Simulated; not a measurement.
# Where Br_Cl puts its levels in the gap of Na2MgCl4 (Pbam)

Wanted: the transition levels of a substitutional impurity in Na2MgCl4 (Pbam), from a cell of 42 host atoms with 1 Cl taken out and 1 Br put in.

Method: place-levels on PBEsol runs: charge-transition levels and formation energies with image-charge correction and potential alignment at the atomic sites.

## 1. The structure

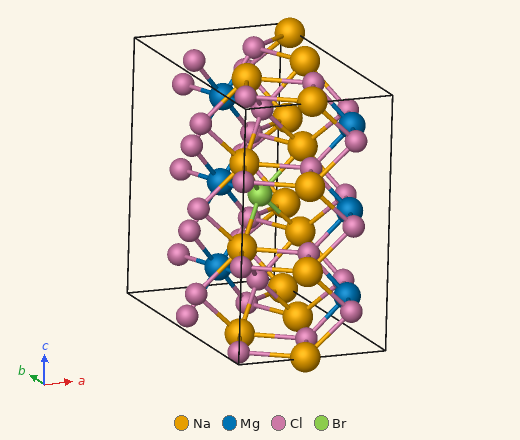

The starting structure, seen slightly off an axis (sodium orange, magnesium blue, chlorine pink, bromine green). Some periodic images of atoms are drawn too.

The cell holds 42 atoms: 12 Na, 6 Mg, 23 Cl and 1 Br. Its edges and angles: a = 6.880 Å, b = 11.789 Å, c = 11.377 Å, α = 90.0°, β = 90.0°, γ = 90.0°. It derives from Na2MgCl4 (space group Pbam). Nearest the centre at fractional (0.621, 0.304, 0.667): Br37 at 0.00 Å, Mg33 at 2.46 Å, Na16 at 2.78 Å, Na30 at 2.78 Å, Na17 at 2.78 Å, Na31 at 2.78 Å, Cl27 at 3.50 Å, Cl41 at 3.50 Å.

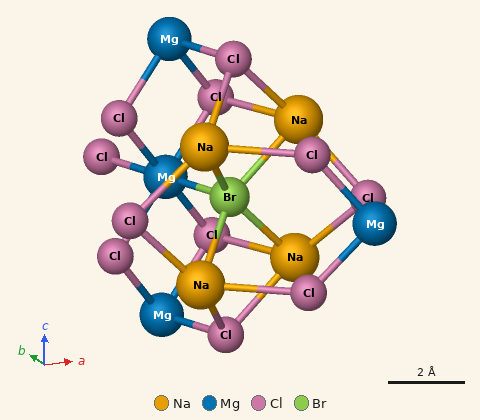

The atoms within 5 Å of the centre.

The host's dielectric constants go in as inputs: (2.70, 2.76, 2.77) for the electrons alone, (6.43, 8.70, 6.62) with the ions, computed on the host (DFPT, PBEsol).

The cell's shortest repeat is 6.9 Å.

## 2. Charge states

Levels follow from differences of total energies between charge states, each relaxed by itself.

The atoms start from small random displacements, which break the site symmetry. Forces are taken at one point at (¼, ¼, ¼). The cell holds 1 electron more than the neutral one, with a uniform background that keeps it neutral on the whole. The electron count is odd, so at least one spin is unpaired; this run locks the moment at 1 μB.

One of the inputs; charge, spin and start change from state to state.

qm1_M1.relax/input.yaml reads:

```yaml
crystal:
  lattice:
    - [6.87985061, 0.0, 0.0]
    - [0.0, 11.78917421, 0.0]
    - [0.0, 0.0, 11.37719258]
  atoms:
    - { symbol: Na, position: [0.08588898, 0.6808967, 0.16666667] }
    - { symbol: Na, position: [0.91411102, 0.3191033, 0.16666667] }
[... 2 atom lines left out ...]
    - { symbol: Mg, position: [0.5, 0.5, 0.0] }
[... 3 atom lines left out ...]
    - { symbol: Cl, position: [0.62053902, 0.30368962, 0.0] }
[... 6 atom lines left out ...]
    - { symbol: Na, position: [0.91411102, 0.3191033, 0.5] }
    - { symbol: Na, position: [0.41411102, 0.1808967, 0.5] }
[... 1 atom line left out ...]
    - { symbol: Mg, position: [0.5, 0.5, 0.33333333] }
[... 3 atom lines left out ...]
    - { symbol: Cl, position: [0.62053902, 0.30368962, 0.33333333] }
[... 1 atom line left out ...]
    - { symbol: Cl, position: [0.23629736, 0.95598211, 0.5] }
    - { symbol: Cl, position: [0.76370264, 0.04401789, 0.5] }
    - { symbol: Cl, position: [0.73629736, 0.54401789, 0.5] }
    - { symbol: Cl, position: [0.26370264, 0.45598211, 0.5] }
[... 1 atom line left out ...]
    - { symbol: Na, position: [0.91411102, 0.3191033, 0.83333333] }
    - { symbol: Na, position: [0.41411102, 0.1808967, 0.83333333] }
[... 1 atom line left out ...]
    - { symbol: Mg, position: [0.5, 0.5, 0.66666667] }
    - { symbol: Mg, position: [0.0, 0.0, 0.66666667] }
    - { symbol: Cl, position: [0.12053902, 0.19631038, 0.66666667] }
[... 1 atom line left out ...]
    - { symbol: Br, position: [0.62053902, 0.30368962, 0.66666667] }
    - { symbol: Cl, position: [0.37946098, 0.69631038, 0.66666667] }
[... 1 atom line left out ...]
    - { symbol: Cl, position: [0.76370264, 0.04401789, 0.83333333] }
    - { symbol: Cl, position: [0.73629736, 0.54401789, 0.83333333] }
    - { symbol: Cl, position: [0.26370264, 0.45598211, 0.83333333] }
  host:
    repeats: [1, 1, 3]
    atoms:
      - { symbol: Na, position: [0.08588898, 0.6808967, 0.5] }
      - { symbol: Na, position: [0.91411102, 0.3191033, 0.5] }
      # ... 12 more atoms of the perfect host
total_charge: -1
basis:
  ecutwfc: 420
  xc_grid: 2
hamiltonian:
  xc: pbesol
kpoints:
  mp_grid: { grid: [1, 1, 1], shift: [0.25, 0.25, 0.25] }
magnetization:
  spin_polarized: true
  initial_magnetization: 1
  spin_locking: { lock_magnetization: hard }
scf:
  occupations: { method: fixed }
  max_iter: 100
output:
  forces: true
  charged_corrections:
    epsilon: [2.7, 2.76, 2.77]
    static_epsilon: [6.43, 8.7, 6.62]
    defect_position: [0.620101, 0.30343, 0.666667]
relax:
  f_tol: 0.03
  max_steps: 80
  random_displacement: { seed: 5092 }
checkpoint:
  write: "../qm1_M1.relax.run"
  compress: false
  write_wavefunctions: true
  write_every: 100000
```

Run with:

```sh
$ dft run input.yaml --threads 2 --pin off --max-ram 3768MiB --backend cpu --events-out ev --progress --plain --runs-dir out
```

The run of this state that the levels use, under PBEsol:

qm1_M1.point/input.yaml reads:

```yaml
crystal:
  checkpoint: "../qm1_M1.relax.run"
  host: checkpoint
total_charge: -1
basis:
  ecutwfc: 420
  xc_grid: 2
hamiltonian:
  xc: pbesol
kpoints:
  mp_grid: { grid: [1, 1, 1], shift: [0.25, 0.25, 0.25] }
magnetization:
  spin_polarized: true
  initial_magnetization: 1
  spin_locking: { lock_magnetization: hard }
scf:
  occupations: { method: fixed }
  max_iter: 100
output:
  forces: true
  eigenvalues: true
  charged_corrections:
    epsilon: [2.7, 2.76, 2.77]
    static_epsilon: [6.43, 8.7, 6.62]
    defect_position: [0.620101, 0.30343, 0.666667]
  eigenstates: { localisation: true }
  populations: true
  efg: {}
  band_densities: [{ bands: [v1, v1] }, { bands: [c1, c1] }]
  write_density: true
  write_potential: true
  volumetric_format: npy
checkpoint:
  read: "../qm1_M1.relax.run"
  write: "../qm1_M1.point.run"
  compress: false
  write_wavefunctions: false
  write_every: 100000
```

Relaxations under PBEsol at one point at (¼, ¼, ¼); times on 2 threads of Arm Neoverse V2, shared host:

```tsv
charge	moment (μB)	occupations	outcome	steps	largest displacement against the far atoms (Å)	time
−1	1	fixed	converged	4	0.14	1.9 min
0	0	fixed	converged	4	0.12	54 s
+1	1	fixed	converged	5	0.17	3.2 min
```

Single points under PBEsol at one point at (¼, ¼, ¼); times on 2 threads of Arm Neoverse V2, shared host:

```tsv
charge	moment (μB)	occupations	outcome	time
−1	1	fixed	converged	36 s
0	0	fixed	converged	14 s
+1	1	fixed	converged	32 s
```

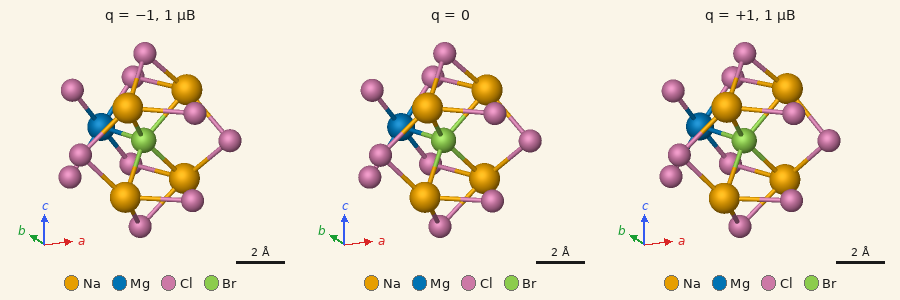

The structures near the centre after relaxation with PBEsol, by charge.

Distances (Å) from Br37 to the nearest atoms after relaxation with PBEsol:

```tsv
charge	moment (μB)	1.	2.	3.	4.	5.	6.
−1	1	Mg 2.61	Na 2.86	Na 2.86	Na 2.86	Na 2.86	Cl 3.59
0	0	Mg 2.59	Na 2.85	Na 2.85	Na 2.86	Na 2.86	Cl 3.58
+1	1	Mg 2.70	Na 2.87	Na 2.89	Na 2.90	Na 2.90	Cl 3.57
```

## 3. Levels against the band edges, PBEsol

A charged cell interacts with its images and the background, and its potential has another zero than the host's. place-levels removes the first by a point-charge model, screened by the static dielectric constant since the ions have relaxed around the charge, and the second by comparing potentials at atoms far from the defect.

The host is a run of the defect-free crystal in the same cutoffs, grids and k-points, so that basis and sampling errors cancel in part in the differences. Chemical potentials are energies per atom of Cl (Cl2 molecule) and Br (solid Br2 (Cmce)), run with the same functional and cutoff.

levels.point.yaml reads:

```yaml
host:
  run: host.point.run
states: [qm1_M1.point.run, q0.point.run, qp1_M1.point.run]
geometry_from:
  qm1_M1.point.run: qm1_M1.relax.run
  q0.point.run: q0.relax.run
  qp1_M1.point.run: qp1_M1.relax.run
  host.point.run: host.relax.run
chemical_potentials:
  Cl:
    energy: -1060.711994
    dataset: "<sha256 of the dataset>"
  Br:
    energy: -2736.47272
    dataset: "<sha256 of the dataset>"
```

Run with:

```sh
$ dft place-levels levels.point.yaml -- --threads 2 --pin off --max-ram 3768MiB
```

Numbers of over 12 decimals in the logs are rounded to 6 here.

The program printed:

```text
[... repeated set-up lines and file paths are left out, and long positions are rounded to six places ...]
(+1/0) 0.000 eV above the valence edge (-0.137 eV without the band-filling correction), 4.915 eV under the conduction edge
(0/-1) 4.997 eV above the valence edge (+5.800 eV without the band-filling correction), in the conduction band
formation energy of charge +1: +0.739 eV with the Fermi level at the valence edge
formation energy of charge 0: +0.739 eV with the Fermi level at the valence edge
formation energy of charge -1: +5.736 eV with the Fermi level at the valence edge
  edges by pbesol of host.levels_from (<dir>), its mesh sampled to repeats of 13.30 Å (the valence edge +0.046 eV and the conduction edge -0.761 eV from those of the host's own run), gap 4.915 eV; the host is sampled to repeats of 13.30 Å
  the defect's cells are sampled to repeats of 13.30 Å, like sampling
  charge +1: -56395.8465 eV with its correction of +0.243 eV, at epsilon [6.43, 8.7, 6.62], aligned at sites: -0.0289 eV, mean over 36 atomic sites at or beyond 3.44 Å from the host's site at [0.6205, 0.3037, 0.6667] by the defect at [0.6201, 0.3034, 0.6667], [...]
  charge 0: +0.000 eV for its dipole among its images, +0.000 omitted
  charge -1: -56386.4868 eV with its correction of +0.147 eV, at epsilon [6.43, 8.7, 6.62], aligned at sites: +0.1243 eV, mean over 36 atomic sites at or beyond 3.44 Å from the host's site at [0.6205, 0.3037, 0.6667] by the defect at [0.6201, 0.3034, 0.6667], [...]
  of states[2] (qp1_M1.point.run): how wide its charge is, is not read beside other atoms or cores, and a band state would take no correction. [...]
  of states[1] (q0.point.run): its displacements don't fall off away from the defect: farther atoms stand 0.037 Å off the host's places. [...]
  of states[0] (qm1_M1.point.run): how wide its charge is, is not read beside other atoms or cores, and a band state would take no correction. [...]
Finding the band edges on the unit cell
Warning: crystal.symmetry: narrowed to the stabiliser of the k-point mesh — unitary ops 8 → 2; [...]
scf.lower_state_search is light: the run mostly follows only what its SCF or, in some runs, a test of equal spin channels shows. [...]
Engine: dft, aarch64-unknown-linux-gnu
Pseudopotentials: kind: paw
Pseudopotential: Na, paw, valence charge 9, recommended cutoff 420 eV (normal), Na.paw, content sha256 <sha256 of the dataset>
Pseudopotential: Mg, paw, valence charge 10, recommended cutoff 420 eV (normal), Mg.paw, content sha256 <sha256 of the dataset>
Pseudopotential: Cl, paw, valence charge 7, recommended cutoff 420 eV (normal), Cl.paw, content sha256 <sha256 of the dataset>
Functional definition: PBEsol
  name "PBEsol"
  cite "Perdew et al., Phys. Rev. Lett. 100, 136406 (2008) doi:10.1103/PhysRevLett.100.136406"
  cite "Perdew, Burke & Ernzerhof, Phys. Rev. Lett. 77, 3865 (1996) doi:10.1103/PhysRevLett.77.3865"
  parent pbesol
  exchange = pbesol_x
  correlation = pbesol_c
Crystal: 14 atoms, lattice volume = 307.593 Å³
Basis set: ecut = 420 eV, 5997 PW (Γ), exchange–correlation on 96×160×54 points (8 copies of the dense FFT grid, shifted against one another)
Bands: 70, of which v1, the nominal top of the filled ones, is band 56 counted from 1 (55 counted from 0)
Symmetry: 2 space group operations
k-points: 3
Non-local potential: Na, projectors of the file, l = 0: 3, l = 1: 2, l = 2: 1
Non-local potential: Mg, projectors of the file, l = 0: 3, l = 1: 2, l = 2: 1
Non-local potential: Cl, projectors of the file, l = 0: 2, l = 1: 2, l = 2: 2
PAW form: soft (Blöchl's): semilocal exchange-correlation on the pseudo side does not see the compensation charge
PAW frozen core: Na, regenerated for the run's functional, and the local potential with it (the file was generated under x = pbe(κ = 0.804, μ = 0.219515), c = pbe(β = 0.066725))
PAW frozen core: Mg, regenerated for the run's functional, and the local potential with it (the file was generated under x = pbe(κ = 0.804, μ = 0.219515), c = pbe(β = 0.066725))
PAW frozen core: Cl, regenerated for the run's functional, and the local potential with it (the file was generated under x = pbe(κ = 0.804, μ = 0.219515), c = pbe(β = 0.066725))
PAW one-centre angular grid: Na, 110 points (default); XC on 64 Gauss nodes
PAW one-centre angular grid: Mg, 110 points (default); XC on 64 Gauss nodes
PAW one-centre angular grid: Cl, 110 points (default); XC on 64 Gauss nodes
Initial density: superposition of atomic densities (neutral atoms: chi_scale 0, normalization atom), corrected by the library's trained network
Initial wavefunctions: pseudopotential atomic-orbital guess
Functional: x = pbesol(κ = 0.804, μ = 0.123457), c = pbesol(β = 0.046)
SCF iter   1: F=—  HF=-18239.723440 eV  |F-HF|=—  |Δ(HF+E_count)|=         —  Δρ=3.79e-3  dr2=5.54e-2  ethr=1.77e-3  ⟨swp⟩=5.7  Hψ=791  notcnv=0  defer=34
all-band conjugate gradients solve this SCF's bands
preconditioner: auto → Resta (q_TF=auto, 2.305 Å⁻¹)  ε∞=2.9  [insulator: Δε(μ)=5.666 eV  Ē_g=12.282 eV  n_scr=66 (ndim 8)  ℏωp=16.9 eV  f_vac=0.066  ε∞_Penn≈2.9]
SCF iter   2: F=—  HF=-18239.705904 eV  |F-HF|=—  |Δ(HF+E_count)|=   1.75e-2  Δρ=1.36e-3  dr2=7.08e-3  ethr=4.95e-5  ⟨swp⟩=2.0  Hψ=349  notcnv=0  defer=36
SCF iter   3: F=—  HF=-18239.704493 eV  |F-HF|=—  |Δ(HF+E_count)|=   1.41e-3  Δρ=3.78e-4  dr2=3.36e-4  ethr=6.32e-6  ⟨swp⟩=2.0  Hψ=308  notcnv=0  defer=36
SCF iter   4: F=—  HF=-18239.704597 eV  |F-HF|=—  |Δ(HF+E_count)|=   1.04e-4  Δρ=5.70e-5  dr2=8.64e-6  ethr=3.00e-7  ⟨swp⟩=3.0  Hψ=303  notcnv=0  defer=36
SCF iter   5: F=—  HF=-18239.704661 eV  |F-HF|=—  |Δ(HF+E_count)|=   6.37e-5  Δρ=1.90e-5  dr2=9.23e-7  ethr=7.71e-9  ⟨swp⟩=2.0  Hψ=347  notcnv=0  defer=31
SCF iter   6: F=-18239.704662 eV  HF=-18239.704662 eV  |F-HF|=2.16e-8  |Δ(HF+E_count)|=   1.16e-6  Δρ=2.82e-6  dr2=3.75e-8  ethr=8.93e-11  ⟨swp⟩=14.7  Hψ=1175  notcnv=0
SCF 1 converged in 6 iterations: F = -18239.704662 eV  dr2 = 3.75e-8
  greatest PAW one-centre occupation: 1.000 electrons in one spin orbital (limit 2), on the Mg atom at site 5 (counted from 0), in its partial waves of l = 0
NSCF: frozen V_eff on 112 k-points
NSCF: frozen V_eff on 112 k-points
[...]
SCF converged after 6 iterations
Free energy (F): -18239.704662 eV
Harris-Foulkes:  -18239.704662 eV  (|F-HF|=2.16e-8)
Internal energy: -18239.704662 eV  (E = F + TS)
E sigma→0 (E₀):  -18239.704662 eV
Fermi energy:    1.801955 eV
--- Per-component energies (eV) ---
  E_band       = -1725.237541
  E_kinetic    = 1929.821880
  E_local      = -10670.954910  (includes V_loc(G=0)·N_el)
  E_nonlocal   = 886.602596
  E_hartree    = 3784.587134
  E_xc         = -1063.184171
  E_vxc        = -1249.933853  (∫ρ·V_xc dr)
  E_paw        = -6711.949971  (= ΣΔE_a)
  E_vpaw       = -189.947171  (= ΣTr[D̂ρ^β])
  E_aug_tail   = 0.000681  (compensation charges beyond the density's cutoff)
  E_ewald      = -6395.591857
  E_core_change = 0.963956  (= ΣΔE_core)
  E_smearing   = -0.000000  (= −TS)
  E_closure    = -0.000000  (closes the sum)
  Σ components = -18239.704662   (vs F -18239.704662, Δ=0.00e0)
  [band-id]    e_kinetic+e_local+e_nonlocal+2·e_hartree+e_vxc+e_vpaw+e_augmentation_tail = -1725.236510   (vs E_band -1725.237541, Δ=1.03e-3)
--- Band table (eV) ---
  k-point 0: bands = ["-71.2507", "-71.2492", "-46.9983", "-46.9983", [... 62 left out ...] "10.5663", "10.7791", "11.5511", "11.5818"]
  k-point 1: bands = ["-71.2507", "-71.2491", "-46.9979", "-46.9978", [... 62 left out ...] "10.7708", "10.9640", "11.1813", "11.4195"]
  [... further k-points left out ...]
  band table: 70 of 70 bands, residual norms ≤ 1.0e-3 eV; checked for missing levels (by up to 7 random probe vectors, on a GPU possibly others besides, in at most 1 round, or by a solve in the whole basis): settled at every k-point
Analysis tables were printed to stdout; those that stand in <dir> are files there too
```

Elapsed: 4 min, on 2 threads of Arm Neoverse V2, shared host.

In the SCF lines HF is the Harris–Foulkes energy and dr2 the Hartree energy of the density residual, in eV; the loop may stop once dr2 is under the threshold and the program's other checks hold. Hψ counts applications of the Hamiltonian.

Levels between the charges placed, in eV above the valence top:

```tsv
	gap (eV)	(+1/0)	(0/−1)
PBEsol	4.91	0.00	5.00
```

Corrections by state:

```tsv
charge	moment (μB)	image terms and alignment (eV)	band filling (eV)	ε used	over the lowest of its charge, as the program ranks them, band filling apart (eV)
+1	1.0	0.243	-0.137	principal values (6.43, 6.62, 8.70)	0.000
0	0.0	0.000	-	-	0.000
−1	1.0	0.147	-0.803	principal values (6.43, 6.62, 8.70)	0.000
```

From the program's caveats on the states, each cut to its opening words:

- charge +1 (1 μB), −1 (1 μB): how wide its charge is, is not read beside other atoms or cores, and a band state would take no correction
- charge +1 (1 μB): a band-filling correction moves a carrier to the host's band edge, which changes its energy by -0.137 eV
- charge +1 (1 μB): its alignment with the host at atomic sites is doubtful: the mean over the far sites moves by +0.0520 eV from their farther parts to their nearer, more than [...]
- charge +1 (1 μB): its displacements don't fall off away from the defect: farther atoms stand 0.029 Å off the host's places
- charge 0: its displacements don't fall off away from the defect: farther atoms stand 0.037 Å off the host's places
- charge −1 (1 μB): a band-filling correction moves a carrier to the host's band edge, which changes its energy by -0.803 eV
- charge −1 (1 μB): its alignment with the host at atomic sites is doubtful: the mean over the far sites moves by -0.1165 eV from their farther parts to their nearer, more than [...]
- charge −1 (1 μB): its displacements don't fall off away from the defect: farther atoms stand 0.027 Å off the host's places

Formation energies (eV), elemental references (Δμ(Cl) = 0.00 eV, Δμ(Br) = 0.00 eV):

```tsv
charge	Fermi level at the valence top	at the conduction bottom
+1	0.74	5.65
0	0.74	0.74
−1	5.74	0.82
```

## 4. Outcome

- gap of the host: 4.91 eV (PBEsol)
- level (plus 1/0): 0.00 eV above the valence top (-0.14 eV above the valence top without the band-filling term)
- level (0/minus 1): 5.00 eV above the valence top, past the conduction bottom (5.80 eV above the valence top without the band-filling term)
- lowest of the charges placed, just above the valence top (0.02 eV): 0
- lowest of the charges placed, just below the conduction bottom (0.02 eV): 0
- lowest formation energy at mid-gap of the charges run, elemental references: 0.74 eV

In words: Of the charges placed (−1, 0 and +1), 0 is the lowest from 0.02 eV above the valence top to 0.02 eV below the conduction bottom, a gap of 4.91 eV. States placed: +1 at 1 μB; 0 at 0 μB; −1 at 1 μB. Other spin states or structures, where not listed, weren't placed. The program finds carriers beyond a band edge of the host and adds a band-filling term at charge −1 (-0.80 eV) and +1 (-0.14 eV); steps to such a charge show no bound level, and a defect level inside a band would be read the same way. Br is taken at its element; compounds, which aren't counted here, bound the chemical potentials and would shift these formation energies. The program doubts the alignment of potentials for at least one state, a sign that the cell is small. Limits: one k-point off the zone centre stands for the whole zone; the images are only 6.9 Å apart; PBEsol makes the gap too small and tends to spread out bound carriers; where a gas molecule sets a chemical potential or the host's formation energy, its binding is uncorrected.

[Logs are printed without paths, hosts, clocks, repeated set-up lines and the standing remarks that a program may print on its own settings, such as how far it seeks lower states.]

[Hosts, paths, dates, database ids (printed as entryN), source tags and the programs' standing remarks are cut or masked in the printed files.]

[Where a table of states has a column of steps, it counts the stored structures, which are thinned; the runs took as many ionic steps or more.]

[A defect's name tells the site on which it was built; relaxed atoms can leave that site.]

[For some hosts the program warned that the k-mesh of the response run may be too coarse for force constants and the static dielectric constant; such warnings are not shown here.]
